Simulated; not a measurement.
Single-point calculation, with input and output: B₂H₄O₅

The run: single-point calculation of B₂H₄O₅. Method and program: RKS PBEsol-d3bj/def2-SVP.

Some settings of this run were made unusual or wrong on purpose. The geometry comes from this level: PBE-D4/def2-SVP. Figures and captions count atoms from 1; the log counts them from 0 in places.

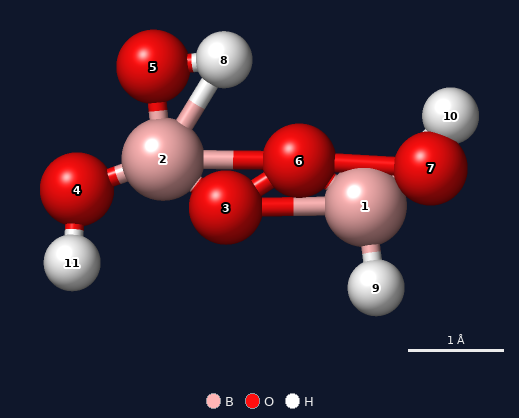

Figure 1. The structure (ball-and-stick view, seen on its broad side; atoms are numbered from 1 in the order of the input).

**What the run reported**

```csv
quantity,value
outcome,converged
total energy,−11466.1260 eV
mean-field energy,−11466.0476 eV
dispersion energy,−0.0784 eV
SCF solution under orbital rotations,stable
largest force (length of the vector),136.971 eV/Å
dipole moment,2.43 D
hardware,"4 threads of Arm Neoverse V2, 23 GiB of memory available, shared host"
wall time,1.4 s (CPU time 4.9 s)
peak memory,0.15 GiB
```

This input holds a deliberate fault: squeeze. The run converged all the same; its numbers are those of the faulty input and shouldn't be used.

**Input file**
```yaml
crystal:
  periodic: [false, false, false]
  atoms:
    - {symbol: B, position_ang: [1.049115, 0.528882, -0.078907]}
    - {symbol: B, position_ang: [-0.868478, -0.516024, -0.090598]}
    - {symbol: O, position_ang: [-0.076457, -0.380652, -0.319486]}
    - {symbol: O, position_ang: [-1.462393, -1.114753, -0.579414]}
    - {symbol: O, position_ang: [-1.456937, -0.105186, 0.573080]}
    - {symbol: O, position_ang: [0.271294, 0.315404, 0.162893]}
    - {symbol: O, position_ang: [1.423685, 1.048911, 0.402133]}
    - {symbol: H, position_ang: [-0.878441, 0.307207, 0.827837]}
    - {symbol: H, position_ang: [1.618432, 0.124939, -0.607060]}
    - {symbol: H, position_ang: [1.273271, 1.495618, 0.767087]}
    - {symbol: H, position_ang: [-1.059287, -1.595127, -1.043038]}
basis:
  gaussian: {orbitals: def2-SVP, point_charges: [{charge: 2.00, position_ang: [7.183, 0.846, 0.238]}]}
hamiltonian: {xc: {name: PBEsol}, dispersion: d3bj}
output: {forces: true}
```

Run as:
```bash
dft run in.yaml --threads 4 --pin off --events-out ev --progress --plain --max-ram 4787MiB
```

**The program's output**
```
Functional definition: PBEsol
  name "PBEsol"
  cite "Perdew et al., Phys. Rev. Lett. 100, 136406 (2008) doi:10.1103/PhysRevLett.100.136406"
  cite "Perdew, Burke & Ernzerhof, Phys. Rev. Lett. 77, 3865 (1996) doi:10.1103/PhysRevLett.77.3865"
  parent pbesol
  exchange = pbesol_x
  correlation = pbesol_c
1255 factors; their error is unknown
mean field evaluation 1: about -11425.0949 eV, gradient 1.6e2 eV
mean field evaluation 2: about -11290.7315 eV, gradient 2.9e2 eV
mean field evaluation 4: about -11465.0397 eV, gradient 2.7e1 eV
mean field evaluation 8: about -11466.1026 eV, gradient 8.4e-2 eV
mean field evaluation 16: about -11466.0476 eV, gradient 1.0e-4 eV
mean field -11466.04758858 eV, -421.3694769141 hartree, gradient 1.7e-5 eV, S^2 0.000000; 0 other end points of the search recorded, 0 dependent functions left out
the calculation of the forces begins
reference -11466.04762236 eV, -421.3694781557 hartree; 27, 27 occupied and 91, 91 virtual orbitals, 1255 factors
Total energy: -11466.12604556 eV, -421.3723601549 hartree
Atom 0 at     1.049115     0.528882    -0.078907 Å, force    39.710842   -58.153286  -111.912904 eV/Å
Atom 1 at    -0.868478    -0.516024    -0.090598 Å, force   -76.305506   -22.674458    18.964769 eV/Å
Atom 2 at    -0.076457    -0.380652    -0.319486 Å, force    87.774874   -46.893994   -80.494138 eV/Å
Atom 3 at    -1.462393    -1.114753    -0.579414 Å, force   -47.589481   -37.221735   -28.770102 eV/Å
Atom 4 at    -1.456937    -0.105186     0.573080 Å, force   -49.738771    20.885600    42.031993 eV/Å
Atom 5 at     0.271294     0.315404     0.162893 Å, force   -79.829699    28.395274    71.770743 eV/Å
Atom 6 at     1.423685     1.048911     0.402133 Å, force   113.595366    59.338675    48.333529 eV/Å
Atom 7 at    -0.878441     0.307207     0.827837 Å, force    13.516432    16.887740    14.194466 eV/Å
Atom 8 at     1.618432     0.124939    -0.607060 Å, force    10.480474   -10.119725   -13.710357 eV/Å
Atom 9 at     1.273271     1.495618     0.767087 Å, force   -20.174918    62.696655    52.895868 eV/Å
Atom 10 at    -1.059287    -1.595127    -1.043038 Å, force     8.583154   -13.117320   -13.267366 eV/Å
Dipole moment:     0.344782     0.325996     0.177064 e Å
```
